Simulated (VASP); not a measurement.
**GW-BSE spectrum of Mg2Si**

Aim: the optical spectrum of Mg2Si with the electron-hole interaction. The cell is of the fluorite type, one of the forms listed for this formula. The start is a cell from a database of measured crystal structures.

Program: VASP 6.6.1. Level of theory: PBE; plane waves and PAW (Mg_GW, Si_GW), in the first sound run; inputs show where later runs differ. Results are calculated unless marked as measured.

## Step 1: The starting structure

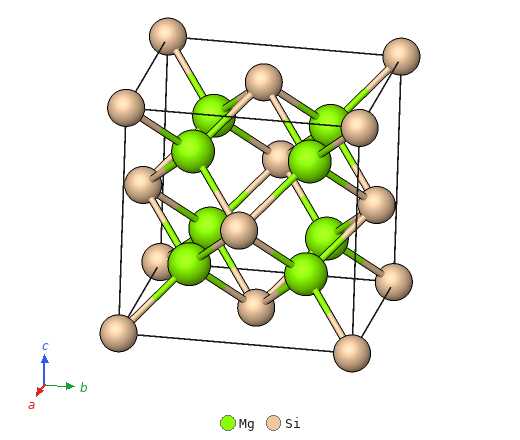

The starting structure, seen slightly off an axis (magnesium green, silicon light orange). This picture shows the conventional cell, with its axes. Some periodic images of atoms are drawn too.

## Step 2: Ground state

The orbitals come from a self-consistent PBE run with a tight EDIFF and a narrow smearing. KPOINTS_OPT adds the bands along a path, which shows whether the mesh holds the band edges.

INCAR reads:

```
SYSTEM = Mg2Si
PREC = Accurate
ENCUT = 300
EDIFF = 1E-08
NELM = 100
ISMEAR = 0
SIGMA = 0.01
LREAL = .FALSE.
ALGO = Normal
GGA = PE
NBANDS = 10
LORBIT = 11
LWAVE = .TRUE.
LCHARG = .FALSE.
KPAR = 8
```

POSCAR reads:

```
Mg2Si
1.0
    0.0000000000      3.1750000000      3.1750000000
    3.1750000000      0.0000000000      3.1750000000
    3.1750000000      3.1750000000      0.0000000000
Mg Si
2 1
Direct
    0.2500000000      0.2500000000      0.2500000000
    0.7500000000      0.7500000000      0.7500000000
    0.0000000000      0.0000000000      0.0000000000
```

KPOINTS reads:

```
Automatic mesh
0
Gamma
6 6 6
0 0 0
```

KPOINTS_OPT reads:

```
Line mode
12
Line-mode
Reciprocal
  0.00000000   0.00000000   0.00000000 GAMMA
  0.50000000   0.00000000   0.50000000 X

  0.50000000   0.00000000   0.50000000 X
  0.50000000   0.25000000   0.75000000 W

  0.50000000   0.25000000   0.75000000 W
  0.37500000   0.37500000   0.75000000 K

  0.37500000   0.37500000   0.75000000 K
  0.00000000   0.00000000   0.00000000 GAMMA

  0.00000000   0.00000000   0.00000000 GAMMA
  0.50000000   0.50000000   0.50000000 L

  0.50000000   0.50000000   0.50000000 L
  0.62500000   0.25000000   0.62500000 U

  0.62500000   0.25000000   0.62500000 U
  0.50000000   0.25000000   0.75000000 W

  0.50000000   0.25000000   0.75000000 W
  0.50000000   0.50000000   0.50000000 L

  0.50000000   0.50000000   0.50000000 L
  0.37500000   0.37500000   0.75000000 K

  0.62500000   0.25000000   0.62500000 U
  0.50000000   0.00000000   0.50000000 X
```

The projector-augmented-wave data sets are Mg_GW and Si_GW (PBE family, release 64).

The run is started by

```
> mpirun -np 8 vasp_std
```

Log:

```text
[banner, memory and clock lines left out]
running    8 mpi-ranks, on    1 nodes
 distrk:  each k-point on    1 cores,    8 groups
 distr:  one band on    1 cores,    1 groups

 POSCAR found type information on POSCAR MgSi
 POSCAR found :  2 types and       3 ions
|                                                                             |
|           W    W    AA    RRRRR   N    N  II  N    N   GGGG   !!!           |
|           W    W   A  A   R    R  NN   N  II  NN   N  G    G  !!!           |
|           W    W  A    A  R    R  N N  N  II  N N  N  G       !!!           |
|           W WW W  AAAAAA  RRRRR   N  N N  II  N  N N  G  GGG   !            |
|           WW  WW  A    A  R   R   N   NN  II  N   NN  G    G                |
|           W    W  A    A  R    R  N    N  II  N    N   GGGG   !!!           |
|                                                                             |
|     For optimal performance we recommend to set                             |
|       NCORE = 2 up to number-of-cores-per-socket                            |
|     NCORE specifies how many cores store one orbital (NPAR=cpu/NCORE).      |
|     This setting can greatly improve the performance of VASP for DFT.       |
|     The default, NCORE=1 might be grossly inefficient on modern             |
|     multi-core architectures or massively parallel machines. Do your        |
|     Unfortunately you need to use the default for GW and RPA                |
|     calculations (for HF NCORE is supported but not extensively tested      |
|     yet).                                                                   |
|                                                                             |

 LDA part: xc-table for (Slater+PW92), standard interpolation
 POSCAR, INCAR and KPOINTS ok, starting setup
 FFT: planning ... GRIDC
 FFT: planning ... GRID_SOFT
 FFT: planning ... GRID
 WAVECAR not read
 entering main loop
       N       E                     dE             d eps       ncg     rms          rms(c)
DAV:   1     0.358934242078E+01    0.35893E+01   -0.30190E+03   342   0.615E+02
DAV:   2    -0.903468323606E+01   -0.12624E+02   -0.12260E+02   492   0.627E+01
DAV:   3    -0.944867990904E+01   -0.41400E+00   -0.41249E+00   426   0.101E+01
DAV:   4    -0.945834675400E+01   -0.96668E-02   -0.96649E-02   508   0.179E+00
DAV:   5    -0.945843380427E+01   -0.87050E-04   -0.87045E-04   410   0.156E-01    0.291E+00
DAV:   6    -0.896363371682E+01    0.49480E+00   -0.10672E+00   414   0.380E+00    0.137E+00
DAV:   7    -0.889361882869E+01    0.70015E-01   -0.38076E-01   418   0.234E+00    0.521E-01
DAV:   8    -0.889326407568E+01    0.35475E-03   -0.11228E-02   380   0.801E-01    0.451E-02
DAV:   9    -0.889321139367E+01    0.52682E-04   -0.91746E-04   458   0.155E-01    0.221E-02
DAV:  10    -0.889325774156E+01   -0.46348E-04   -0.87172E-05   370   0.548E-02    0.813E-03
DAV:  11    -0.889325398125E+01    0.37603E-05   -0.27653E-05   488   0.250E-02    0.313E-03
DAV:  12    -0.889325354919E+01    0.43205E-06   -0.14921E-06   394   0.674E-03    0.356E-04
DAV:  13    -0.889325356133E+01   -0.12136E-07   -0.69127E-08   492   0.141E-03    0.132E-04
DAV:  14    -0.889325359923E+01   -0.37898E-07   -0.27693E-09   290   0.337E-04    0.263E-05
DAV:  15    -0.889325360781E+01   -0.85814E-08   -0.55459E-10   222   0.182E-04
   1 F= -.88932536E+01 E0= -.88932536E+01  d E =-.166334E-24
 Start KPOINTS_OPT (optional k-point list driver)
k-point batch [1-16\120]
       N       E                     dE             ncg
DAV:   1     0.218789485310E+03   -0.17063E+04      340
DAV:   2     0.212262874772E+02   -0.19756E+03      456
DAV:   3     0.148637564443E+02   -0.63625E+01      464
DAV:   4     0.147917007117E+02   -0.72056E-01      484
DAV:   5     0.147902606567E+02   -0.14401E-02      472
DAV:   6     0.147902162081E+02   -0.44449E-04      504
DAV:   7     0.147902159143E+02   -0.29384E-06      446
DAV:   8     0.147902159080E+02   -0.62239E-08      482
[...]
k-point batch [113-120\120]
       N       E                     dE             ncg
DAV:   1     0.153649346405E+04   -0.15796E+04      170
DAV:   2     0.145573814632E+04   -0.80755E+02      212
DAV:   3     0.145239646422E+04   -0.33417E+01      232
DAV:   4     0.145234630467E+04   -0.50160E-01      292
DAV:   5     0.145234625088E+04   -0.53781E-04      274
DAV:   6     0.145234625063E+04   -0.25568E-06      250
DAV:   7     0.145234625063E+04   -0.55820E-09      264
 writing wavefunctions
```

It took 7 s on 8 MPI ranks of AMD EPYC 7R43, shared host; peak memory 1.1 GiB; 50 s of CPU time.

The logs omit lines about the potential files and the build; timing stands in the text.

Parts of OUTCAR (step 2):

```text
ion  position               nearest neighbor table
   1  0.250  0.250  0.250-   3 2.75   3 2.75   3 2.75   3 2.75
   2  0.750  0.750  0.750-   3 2.75   3 2.75   3 2.75   3 2.75
   3  0.000  0.000  0.000-   2 2.75   2 2.75   2 2.75   1 2.75   1 2.75   1 2.75   2 2.75   1 2.75

  LATTYP: Found a face centered cubic cell.
 ALAT       =     6.3500000000

 Subroutine GETGRP returns: Found 48 space group operations
 (whereof 48 operations were pure point group operations)

The static configuration has the point symmetry O_h .

 Found     16 irreducible k-points:

   k-points           NKPTS =     16   k-points in BZ     NKDIM =     16   number of bands    NBANDS=     10

   dimension x,y,z NGX =    28 NGY =   28 NGZ =   28
   dimension x,y,z NGXF=    56 NGYF=   56 NGZF=   56

   ENCUT  =  300.0 eV  22.05 Ry    4.70 a.u.   6.34  6.34  6.34*2*pi/ulx,y,z

   NELECT =       8.0000    total number of electrons

 k-points in reciprocal lattice and weights: Automatic mesh
   0.00000000  0.00000000  0.00000000       0.005
   0.16666667  0.00000000  0.00000000       0.037
   0.33333333  0.00000000  0.00000000       0.037
   0.50000000  0.00000000  0.00000000       0.019
   0.16666667  0.16666667  0.00000000       0.028
   0.33333333  0.16666667  0.00000000       0.111
   0.50000000  0.16666667  0.00000000       0.111
  -0.33333333  0.16666667  0.00000000       0.111
  -0.16666667  0.16666667  0.00000000       0.056
[...]
-0.33333333  0.33333333  0.16666667       0.111
  -0.33333333  0.50000000  0.16666667       0.056

 average (electrostatic) potential at core
       1 -38.2985       2 -38.2985       3 -68.4229

 E-fermi :   3.5626

 k-point     1 :       0.0000    0.0000    0.0000
  band No.  band energies     occupation
      1      -5.6232      2.00000
      2       3.4936      2.00000
      3       3.4936      2.00000
      4       3.4936      2.00000
      5       5.3668      0.00000
      6       6.0607      0.00000
      7       6.0607      0.00000
      8       6.0607      0.00000
      9       9.1413      0.00000
    ...

 k-point     2 :       0.1667    0.0000    0.0000
  band No.  band energies     occupation
      1      -5.3759      2.00000
      2       1.7887      2.00000
      3       3.2465      2.00000
      4       3.2465      2.00000
      5       5.4169      0.00000
      6       6.4641      0.00000
      7       6.4641      0.00000
      8       7.3115      0.00000
      9       8.3849      0.00000
    ...

 k-point     3 :       0.3333    0.0000    0.0000
  band No.  band energies     occupation
      1      -4.7163      2.00000
      2      -0.2587      2.00000
      3       2.9147      2.00000
      4       2.9147      2.00000
      5       4.9332      0.00000
      6       6.3088      0.00000
      7       6.3088      0.00000
      8       8.7042      0.00000
      9       9.2677      0.00000
    ...

  Total        0.0768978      0.0768978      0.0768978      0.0000000      0.0000000      0.0000000
  in kB        1.9247011      1.9247011      1.9247011      0.0000000      0.0000000      0.0000000
  external PRESSURE =       1.9247011 kB  Pullay stress =       0.0000000 kB

  energy-cutoff  :      300.00
  volume of cell :       64.01
      direct lattice vectors                 reciprocal lattice vectors
     0.000000000  3.175000000  3.175000000    -0.157480315  0.157480315  0.157480315
     3.175000000  0.000000000  3.175000000     0.157480315 -0.157480315  0.157480315
     3.175000000  3.175000000  0.000000000     0.157480315  0.157480315 -0.157480315

 POSITION                                       TOTAL-FORCE (eV/Angst)
 -----------------------------------------------------------------------------------
      1.58750      1.58750      1.58750         0.000000      0.000000      0.000000
      4.76250      4.76250      4.76250        -0.000000     -0.000000     -0.000000
      0.00000      0.00000      0.00000         0.000000     -0.000000      0.000000
 -----------------------------------------------------------------------------------
    total drift:                               -0.000000     -0.000000      0.000000

  FREE ENERGIE OF THE ION-ELECTRON SYSTEM (eV)
  ---------------------------------------------------
  free  energy   TOTEN  =        -8.8932536078 eV

  energy  without entropy=       -8.8932536078  energy(sigma->0) =       -8.89325361

 total charge
# of ion       s       p       d       tot
------------------------------------------
    1        0.178   0.143   0.024   0.345
    2        0.178   0.143   0.024   0.345
    3        0.741   0.945   0.010   1.696
--------------------------------------------------
tot          1.098   1.230   0.058   2.386

[... 3 further parts left out ...]
```

Numbers from this step:

* free energy (TOTEN): -8.893 eV
* Fermi energy: 3.563 eV
* pressure: 0.1925 GPa
* least gap on mesh and path: 0.2013 eV
* least direct gap on mesh and path: 1.873 eV

The highest empty bands on the path are converged less tightly, to about 0.1 eV. The electronic bands at the labelled points (eV, zero at the valence-band top; v1 is the highest filled band, c1 the lowest empty one):

```
    point     v4     v3     v2     v1    c1    c2    c3    c4
        Γ  -9.12   0.00   0.00   0.00  1.87  2.57  2.57  2.57
        X  -7.13  -4.44  -1.95  -1.95  0.20  0.41  7.92  7.92
        W  -7.08  -3.60  -3.60  -2.66  2.67  3.56  3.56  3.90
        K  -7.15  -4.01  -3.44  -1.62  0.69  2.98  5.85  6.08
        Γ  -9.12   0.00   0.00   0.00  1.87  2.57  2.57  2.57
        L  -7.69  -4.76  -0.70  -0.70  1.26  2.55  2.55  5.01
        U  -7.15  -4.01  -3.44  -1.62  0.69  2.98  5.85  6.08
        W  -7.08  -3.60  -3.60  -2.66  2.67  3.56  3.56  3.90
        L  -7.69  -4.76  -0.70  -0.70  1.26  2.55  2.55  5.01
        K  -7.15  -4.01  -3.44  -1.62  0.69  2.98  5.85  6.08
jump to U  -7.15  -4.01  -3.44  -1.62  0.69  2.98  5.85  6.08
        X  -7.13  -4.44  -1.95  -1.95  0.20  0.41  7.92  7.96
```

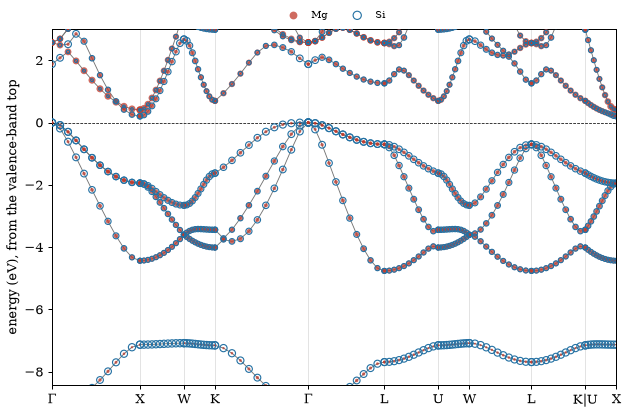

Electronic bands along the path; dots are coloured as in the legend, and their area grows with the weight.

The cell has a gap of 0.201 eV on mesh and path.

## Step 3: Empty bands

The next step needs empty bands that the ground-state run didn't converge, so the Hamiltonian is diagonalised exactly for NBANDS bands, in a single step. LOPTICS writes the k-derivatives of the orbitals (WAVEDER), which give the long-wavelength limit of the screening.

INCAR reads:

```
SYSTEM = Mg2Si
PREC = Accurate
ENCUT = 300
ISMEAR = 0
SIGMA = 0.01
LREAL = .FALSE.
GGA = PE
NBANDS = 152
ALGO = Exact
NELM = 1
LWAVE = .TRUE.
LCHARG = .FALSE.
LOPTICS = .TRUE.
NEDOS = 1000
CSHIFT = 0.1
```

POSCAR is that of step 2.

KPOINTS is that of step 2.

The run is started by

```
> mpirun -np 8 vasp_std
```

Log:

```text
[banner, memory and clock lines left out]
running    8 mpi-ranks, on    1 nodes
 distrk:  each k-point on    8 cores,    1 groups
 distr:  one band on    1 cores,    8 groups

 POSCAR found type information on POSCAR MgSi
 POSCAR found :  2 types and       3 ions
 [... a notice as in an earlier step ...]

 LDA part: xc-table for (Slater+PW92), standard interpolation
 found WAVECAR, reading the header
  number of bands has changed, file:    10 present:   152
  trying to continue reading WAVECAR, but it might fail
 POSCAR, INCAR and KPOINTS ok, starting setup
 FFT: planning ... GRIDC
 FFT: planning ... GRID_SOFT
 FFT: planning ... GRID
 reading WAVECAR
 random initialization beyond band           10
 the WAVECAR file was read successfully
 initial charge from wavefunction
 entering main loop
       N       E                     dE             d eps       ncg     rms          rms(c)
DIA:   1    -0.889325360526E+01   -0.88933E+01    0.00000E+00     0   0.000E+00
   1 F= -.88932536E+01 E0= -.88932536E+01  d E =-.796873E-32
 writing wavefunctions
 optical routines
 imaginary and real dielectric function
 recalculating local potential from charge density
 direction            1
 direction            2
 direction            3
```

Elapsed: 7 s, on 8 MPI ranks; peak memory 0.91 GiB.

From OUTCAR (step 3):

```text
The static configuration has the point symmetry O_h .

 Found     16 irreducible k-points:

   k-points           NKPTS =     16   k-points in BZ     NKDIM =     16   number of bands    NBANDS=    152

   NELECT =       8.0000    total number of electrons

 E-fermi :   3.5739

 k-point     4 :       0.5000    0.0000    0.0000
  band No.  band energies     occupation
      1      -4.1949      2.00000
      2      -1.2688      2.00000
      3       2.7919      2.00000
      4       2.7919      2.00000
      5       4.7513      0.00000
      6       6.0453      0.00000
      7       6.0453      0.00000
      8       8.5000      0.00000
      9      11.4992      0.00000
    ...

  Total        0.0769010      0.0769010      0.0769010     -0.0000000     -0.0000000      0.0000000
  in kB        1.9247816      1.9247816      1.9247816     -0.0000000     -0.0000000      0.0000000
  external PRESSURE =       1.9247816 kB  Pullay stress =       0.0000000 kB

 POSITION                                       TOTAL-FORCE (eV/Angst)
 -----------------------------------------------------------------------------------
      1.58750      1.58750      1.58750         0.000000      0.000000      0.000000
      4.76250      4.76250      4.76250        -0.000000      0.000000     -0.000000
      0.00000      0.00000      0.00000         0.000000     -0.000000      0.000000
 -----------------------------------------------------------------------------------
    total drift:                                0.000000     -0.000000      0.000000

  FREE ENERGIE OF THE ION-ELECTRON SYSTEM (eV)
  ---------------------------------------------------
  free  energy   TOTEN  =        -8.8932536053 eV

  energy  without entropy=       -8.8932536053  energy(sigma->0) =       -8.89325361

 plasma frequency squared (from intraband transitions) (eV^2)
  --------------------------------------------------------------------------------------
       0.000       0.000      -0.000
      -0.000       0.000      -0.000
       0.000      -0.000       0.000

[... 13 parts as in an earlier step ...]
```

WAVECAR now holds 152 bands for 8 electrons. Its independent-particle dielectric tensor has xx, yy, zz = 21.7, 21.7, 21.7 on this mesh, which isn't tested for convergence in mesh or bands and lacks local fields.

[end of part 1 of 3]

[Lines on the potential files, build, host, timing and source positions are cut from VASP's logs without a mark.]

[Logs are printed without paths, hosts, clocks, repeated set-up lines and the standing remarks that a program may print on its own settings, such as how far it seeks lower states.]

[Hosts, paths, dates, database ids (printed as entryN), source tags and the programs' standing remarks are cut or masked in the printed files.]

[Pressures printed for these runs are not shown converged in the cutoff: they can be off by several GPa and have the wrong sign.]

[In band tables of VASP the shares of atoms and orbitals are scaled to a sum of 1 inside the atoms' spheres.]
